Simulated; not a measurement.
# BNH (quartet): one geometry, many settings at scale of all distances = 0.885

Aim: run BNH (quartet) at one geometry under a spread of methods and options, and see what each costs and gives.

Method: the settings change from run to run; program: unnamed code, Gaussian basis.

22 further runs of the same task are left out: 16 that didn't finish, 6 set aside as unsound or not needed.

## 1. The system

The geometry derives from a PBE0/def2-TZVP stationary point (not a proven minimum). All distances are scaled together.

3 atoms, charge 0, spin multiplicity 4.

Atoms are counted from 1 here; the program's logs count them from 0.

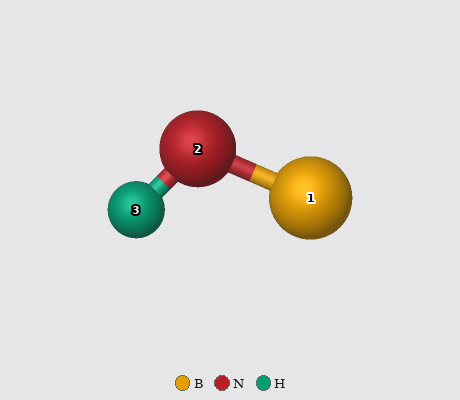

The geometry (boron amber, nitrogen red, hydrogen teal); atoms are numbered from 1 in the order of the file.

## 2. BCCD on ROHF/STO-3G

File in.yaml:

```yaml
crystal:
  periodic: [false, false, false]
  atoms:
    - {symbol: B, position_ang: [0.000000, 0.070580, 0.764441]}
    - {symbol: N, position_ang: [0.000000, -0.104091, -0.520315]}
    - {symbol: H, position_ang: [0.000000, 0.689455, -0.968782]}
basis:
  gaussian: {orbitals: STO-3G, fitting: {mean_field: def2-universal-jkfit}}
magnetization: {spin_polarized: false, initial_magnetization: 3}
hamiltonian: {pseudopotentials: {relativity: none}}
correlation: {method: bccd, electrons: valence}
```

The run is started by

```sh
$ dft run in.yaml --threads 1 --pin off --events-out ev --progress --plain --max-ram 2393MiB
```

The program printed:

```text
Functional definition: HF
  name "HF"
  cite "Fock, Z. Phys. 61, 126 (1930) doi:10.1007/BF01340294"
  parent pbe
  exchange = exact_x
  correlation = 0
170 factors; integrals over basis functions are off by at most 4.4e-3 eV
mean field evaluation 1: about -2132.2209 eV, gradient 9.1e0 eV
mean field evaluation 2: about -2133.5257 eV, gradient 5.4e0 eV
mean field evaluation 4: about -2133.7791 eV, gradient 4.0e-1 eV
mean field evaluation 8: about -2133.7930 eV, gradient 3.1e-1 eV
mean field evaluation 16: about -2133.5260 eV, gradient 5.4e0 eV
mean field evaluation 32: about -2133.5051 eV, gradient 2.9e0 eV
mean field evaluation 64: about -2133.6002 eV, gradient 1.0e0 eV
mean field evaluation 96: about -2133.1959 eV, gradient 1.1e-1 eV
mean field evaluation 128: about -2131.9564 eV, gradient 1.8e-1 eV
mean field evaluation 160: about -2133.1703 eV, gradient 2.6e0 eV
mean field evaluation 192: about -2131.9570 eV, gradient 1.2e-2 eV
mean field -2133.80091407 eV, -78.4157372498 hartree, gradient 8.5e-7 eV, S^2 3.750000; 16 other end points of the search recorded, 0 dependent functions left out
mean field evaluation 224: about -2133.8379 eV, gradient 8.1e-2 eV
mean field evaluation 256: about -2133.3124 eV, gradient 4.3e-1 eV
determinant -2133.80091407 eV, -78.4157372498 hartree, with singles and doubles -2135.24150047 eV, -78.4686778235 hartree
determinant -2133.78086748 eV, -78.4150005513 hartree, with singles and doubles -2135.19079982 eV, -78.4668146091 hartree
determinant -2133.54730731 eV, -78.4064173734 hartree, with singles and doubles -2135.20828386 eV, -78.4674571359 hartree
determinant -2133.19601126 eV, -78.3935074817 hartree, with singles and doubles -2134.67235867 eV, -78.4477622481 hartree
determinant -2131.95696418 eV, -78.3479733413 hartree, with singles and doubles -2133.18786599 eV, -78.3932081483 hartree
determinant -2133.80091407 eV, -78.4157372498 hartree, with singles and doubles -2135.30928164 eV, -78.4711687358 hartree
determinant -2133.78086748 eV, -78.4150005513 hartree, with singles and doubles -2135.19583329 eV, -78.4669995856 hartree
determinant -2133.54730731 eV, -78.4064173734 hartree, with singles and doubles -2135.29976563 eV, -78.4708190287 hartree
2 core orbitals not correlated: weight in the atoms' cores, before any rotation towards them, 1.000 or more for the frozen orbitals, at most 0.000 for the correlated occupied ones
reference -2133.80091407 eV, -78.4157372498 hartree; 6, 3 occupied and 3, 6 virtual orbitals, 170 factors
second order -1.02179533 eV of doubles, -0.02096780 eV of singles
cycle   1  -1.57767116 eV  change   -6.9e-2 eV  update   7.2e-2
cycle   2  -1.58654271 eV  change   -8.9e-3 eV  update   3.0e-2
cycle   3  -1.57540260 eV  change    1.1e-2 eV  update   2.2e-2
cycle   4  -1.57946706 eV  change   -4.1e-3 eV  update   1.8e-2
cycle   5  -1.58316121 eV  change   -3.7e-3 eV  update   1.4e-2
cycle   6  -1.57299348 eV  change    1.0e-2 eV  update   1.0e-2
cycle   7  -1.55708497 eV  change    1.6e-2 eV  update   6.9e-3
cycle   8  -1.54057036 eV  change    1.7e-2 eV  update   5.1e-3
cycle   9  -1.52416258 eV  change    1.6e-2 eV  update   3.6e-3
cycle  10  -1.51156582 eV  change    1.3e-2 eV  update   2.3e-3
cycle  11  -1.50279439 eV  change    8.8e-3 eV  update   1.3e-3
cycle  12  -1.50076777 eV  change    2.0e-3 eV  update   5.8e-4
cycle  13  -1.50040605 eV  change    3.6e-4 eV  update   3.7e-4
cycle  14  -1.50023370 eV  change    1.7e-4 eV  update   3.2e-4
cycle  15  -1.50016123 eV  change    7.2e-5 eV  update   3.1e-4
cycle  16  -1.50012703 eV  change    3.4e-5 eV  update   3.0e-4
cycle  17  -1.50012072 eV  change    6.3e-6 eV  update   3.0e-4
cycle  18  -1.50009963 eV  change    2.1e-5 eV  update   3.0e-4
cycle  19  -1.50002068 eV  change    7.9e-5 eV  update   2.9e-4
cycle  20  -1.50019193 eV  change   -1.7e-4 eV  update   2.6e-4
cycle  21  -1.49991707 eV  change    2.7e-4 eV  update   2.1e-4
cycle  22  -1.50121159 eV  change   -1.3e-3 eV  update   1.9e-4
cycle  23  -1.50039290 eV  change    8.2e-4 eV  update   3.6e-4
cycle  24  -1.50067883 eV  change   -2.9e-4 eV  update   1.5e-4
cycle  25  -1.49977448 eV  change    9.0e-4 eV  update   2.5e-4
cycle  26  -1.49979658 eV  change   -2.2e-5 eV  update   6.3e-5
cycle  27  -1.49958201 eV  change    2.1e-4 eV  update   8.6e-5
cycle  28  -1.49929480 eV  change    2.9e-4 eV  update   6.0e-5
cycle  29  -1.49930707 eV  change   -1.2e-5 eV  update   1.4e-5
cycle  30  -1.49918668 eV  change    1.2e-4 eV  update   2.2e-5
cycle  31  -1.49919379 eV  change   -7.1e-6 eV  update   4.4e-6
Total energy: -2135.30010786 eV, -78.4708316055 hartree
```

It took 0.51 s on 1 thread of Arm Neoverse V1, shared host.

From the report: correlation -1.4992 eV; largest double amplitude 0.29.

## 3. BCCD on UHF/def2-SVP

File in.yaml:

```yaml
crystal:
  periodic: [false, false, false]
  atoms:
    - {symbol: B, position_ang: [0.000000, 0.070580, 0.764441]}
    - {symbol: N, position_ang: [0.000000, -0.104091, -0.520315]}
    - {symbol: H, position_ang: [0.000000, 0.689455, -0.968782]}
basis:
  gaussian: {orbitals: def2-SVP}
magnetization: {spin_polarized: true, initial_magnetization: 3}
correlation: {method: bccd, electrons: outside_noble_gas}
scf: {lower_state_search: light}
```

Same command.

The program printed:

```text
Functional definition: HF
  name "HF"
  cite "Fock, Z. Phys. 61, 126 (1930) doi:10.1007/BF01340294"
  parent pbe
  exchange = exact_x
  correlation = 0
339 factors; integrals over basis functions are off by at most 9.4e-4 eV
mean field evaluation 1: about -2159.8293 eV, gradient 1.2e1 eV
mean field evaluation 2: about -2159.8312 eV, gradient 1.2e1 eV
mean field evaluation 4: about -2161.3785 eV, gradient 2.4e0 eV
mean field evaluation 8: about -2161.4922 eV, gradient 1.3e-1 eV
mean field evaluation 16: about -2161.5076 eV, gradient 8.5e-2 eV
mean field evaluation 32: about -2161.4925 eV, gradient 6.7e-4 eV
mean field evaluation 64: about -2159.8113 eV, gradient 7.0e-2 eV
mean field evaluation 96: about -2161.0136 eV, gradient 3.3e0 eV
mean field evaluation 128: about -2161.1746 eV, gradient 4.3e-1 eV
mean field evaluation 160: about -2160.5510 eV, gradient 1.8e0 eV
mean field evaluation 192: about -2161.0895 eV, gradient 4.3e-1 eV
mean field evaluation 224: about -2161.1005 eV, gradient 7.8e-4 eV
mean field evaluation 256: about -2161.4927 eV, gradient 3.2e-2 eV
mean field evaluation 288: about -2161.0834 eV, gradient 6.0e-1 eV
mean field evaluation 320: about -2161.1005 eV, gradient 8.9e-4 eV
mean field evaluation 352: about -2160.9641 eV, gradient 3.0e0 eV
mean field evaluation 384: about -2161.0940 eV, gradient 6.4e-4 eV
mean field evaluation 416: about -2159.8092 eV, gradient 2.3e-2 eV
mean field -2161.50776250 eV, -79.4339451493 hartree, gradient 3.3e-6 eV, S^2 3.756989; 18 other end points of the search recorded, 0 dependent functions left out
determinant -2161.50776250 eV, -79.4339451493 hartree, with singles and doubles -2166.45751016 eV, -79.6158450207 hartree
determinant -2161.49252417 eV, -79.4333851510 hartree, with singles and doubles -2166.45131971 eV, -79.6156175259 hartree
determinant -2161.10047713 eV, -79.4189776880 hartree, with singles and doubles -2166.16565660 eV, -79.6051196002 hartree
determinant -2161.09401750 eV, -79.4187403008 hartree, with singles and doubles -2166.02713597 eV, -79.6000290611 hartree
determinant -2159.81142023 eV, -79.3716057207 hartree, with singles and doubles -2164.72489476 eV, -79.5521725793 hartree
determinant -2161.50776250 eV, -79.4339451493 hartree, with singles and doubles -2166.45854398 eV, -79.6158830128 hartree
determinant -2161.49252417 eV, -79.4333851510 hartree, with singles and doubles -2166.45318745 eV, -79.6156861642 hartree
determinant -2161.10047713 eV, -79.4189776880 hartree, with singles and doubles -2166.17612178 eV, -79.6055041885 hartree
determinant -2161.09401750 eV, -79.4187403008 hartree, with singles and doubles -2166.04038331 eV, -79.6005158919 hartree
2 core orbitals not correlated: weight in the atoms' cores, before any rotation towards them, 1.000 or more for the frozen orbitals, at most 0.000 for the correlated occupied ones
reference -2161.50776250 eV, -79.4339451493 hartree; 6, 3 occupied and 25, 28 virtual orbitals, 339 factors
second order -4.38690932 eV of doubles, -0.00000000 eV of singles
cycle   1  -4.94381972 eV  change    7.0e-3 eV  update   5.5e-3
cycle   2  -4.94358913 eV  change    2.3e-4 eV  update   1.1e-3
cycle   3  -4.94347836 eV  change    1.1e-4 eV  update   4.3e-4
cycle   4  -4.94336769 eV  change    1.1e-4 eV  update   1.6e-4
cycle   5  -4.94341383 eV  change   -4.6e-5 eV  update   9.2e-5
cycle   6  -4.94341485 eV  change   -1.0e-6 eV  update   6.1e-5
cycle   7  -4.94341523 eV  change   -3.8e-7 eV  update   4.9e-5
cycle   8  -4.94342206 eV  change   -6.8e-6 eV  update   4.2e-5
cycle   9  -4.94342324 eV  change   -1.2e-6 eV  update   3.5e-5
cycle  10  -4.94342295 eV  change    2.9e-7 eV  update   2.9e-5
cycle  11  -4.94342125 eV  change    1.7e-6 eV  update   2.5e-5
cycle  12  -4.94342109 eV  change    1.6e-7 eV  update   2.4e-5
cycle  13  -4.94342378 eV  change   -2.7e-6 eV  update   2.3e-5
cycle  14  -4.94342507 eV  change   -1.3e-6 eV  update   2.1e-5
cycle  15  -4.94342834 eV  change   -3.3e-6 eV  update   1.7e-5
cycle  16  -4.94343022 eV  change   -1.9e-6 eV  update   1.3e-5
cycle  17  -4.94343324 eV  change   -3.0e-6 eV  update   9.3e-6
Total energy: -2166.45119574 eV, -79.6156129699 hartree
```

Wall time 3.4 s (1 thread of Arm Neoverse V1, shared host).

From the report: ⟨S²⟩ of the determinant 3.757 (pure quartet: 3.75); correlation -4.9434 eV; largest double amplitude 0.04.

## 4. MRCISD+Q(relaxed)(3,4)/6-31G

File in.yaml:

```yaml
crystal:
  periodic: [false, false, false]
  atoms:
    - {symbol: B, position_ang: [0.000000, 0.070580, 0.764441]}
    - {symbol: N, position_ang: [0.000000, -0.104091, -0.520315]}
    - {symbol: H, position_ang: [0.000000, 0.689455, -0.968782]}
basis:
  gaussian: {orbitals: 6-31G}
magnetization: {spin_polarized: false, initial_magnetization: 3}
correlation: {method: fic_mrcisd_q_relaxed, electrons: valence, active_space: {window: {electrons: 3, orbitals: 4}}}
scf: {lower_state_search: full}
```

The command is unchanged.

The program printed:

```text
Functional definition: HF
  name "HF"
  cite "Fock, Z. Phys. 61, 126 (1930) doi:10.1007/BF01340294"
  parent pbe
  exchange = exact_x
  correlation = 0
290 factors; integrals over basis functions are off by at most 2.5e-4 eV
mean field evaluation 1: about -2160.5745 eV, gradient 1.3e1 eV
mean field evaluation 2: about -2160.5771 eV, gradient 1.3e1 eV
mean field evaluation 4: about -2162.0460 eV, gradient 8.7e-1 eV
mean field evaluation 8: about -2162.0551 eV, gradient 5.5e-4 eV
mean field evaluation 16: about -2162.0550 eV, gradient 6.6e-1 eV
mean field evaluation 32: about -2162.0551 eV, gradient 9.9e-7 eV
mean field evaluation 64: about -2162.0667 eV, gradient 2.4e-1 eV
mean field evaluation 96: about -2076.3150 eV, gradient 1.9e2 eV
mean field evaluation 128: about -2161.8164 eV, gradient 5.4e0 eV
mean field evaluation 160: about -2145.8071 eV, gradient 6.0e1 eV
mean field -2162.07975245 eV, -79.4549653921 hartree, gradient 1.4e-6 eV, S^2 3.750000; 19 other end points of the search recorded, 0 dependent functions left out
reference -2162.05510145 eV, -79.4540594847 hartree; 8, 5 occupied and 12, 15 virtual orbitals, 290 factors
state -2162.07975245 eV, -79.4549653921 hartree
contracted CI cycle   1: correlation 0.00000000 eV, 0.0000000000 hartree, residual 1.48e1 eV
contracted CI cycle   2: correlation -2.80599675 eV, -0.1031184786 hartree, residual 2.29e0 eV
contracted CI cycle   3: correlation -2.91499909 eV, -0.1071242407 hartree, residual 8.00e-1 eV
contracted CI cycle   4: correlation -2.92882682 eV, -0.1076324005 hartree, residual 2.81e-1 eV
contracted CI cycle   5: correlation -2.93094435 eV, -0.1077102184 hartree, residual 1.12e-1 eV
contracted CI cycle   6: correlation -2.93146375 eV, -0.1077293059 hartree, residual 7.20e-2 eV
contracted CI cycle   7: correlation -2.93173460 eV, -0.1077392595 hartree, residual 5.42e-2 eV
contracted CI cycle   8: correlation -2.93186993 eV, -0.1077442326 hartree, residual 3.37e-2 eV
contracted CI cycle   9: correlation -2.93191379 eV, -0.1077458445 hartree, residual 1.79e-2 eV
contracted CI cycle  10: correlation -2.93192426 eV, -0.1077462292 hartree, residual 7.44e-3 eV
contracted CI cycle  11: correlation -2.93192614 eV, -0.1077462983 hartree, residual 3.24e-3 eV
contracted CI cycle  12: correlation -2.93192655 eV, -0.1077463133 hartree, residual 1.73e-3 eV
contracted CI cycle  13: correlation -2.93192667 eV, -0.1077463176 hartree, residual 1.02e-3 eV
state -2162.07975245 eV, -79.4549653921 hartree; corrected -2165.16201713 eV, -79.5682365299 hartree
WARN: 1 active orbitals are nearly empty or full. The corrections depend on them more than the energy does, and are more stable in an active space without them
Total energy: -2165.16201713 eV, -79.5682365299 hartree
```

It took 0.81 s on 1 thread of Arm Neoverse V1, shared host.

From the report: 4 determinants; active occupations 1.00, 1.00, 1.00, 0.00. The report marks this result as in doubt.

(Part 1 of 2 ends here.)
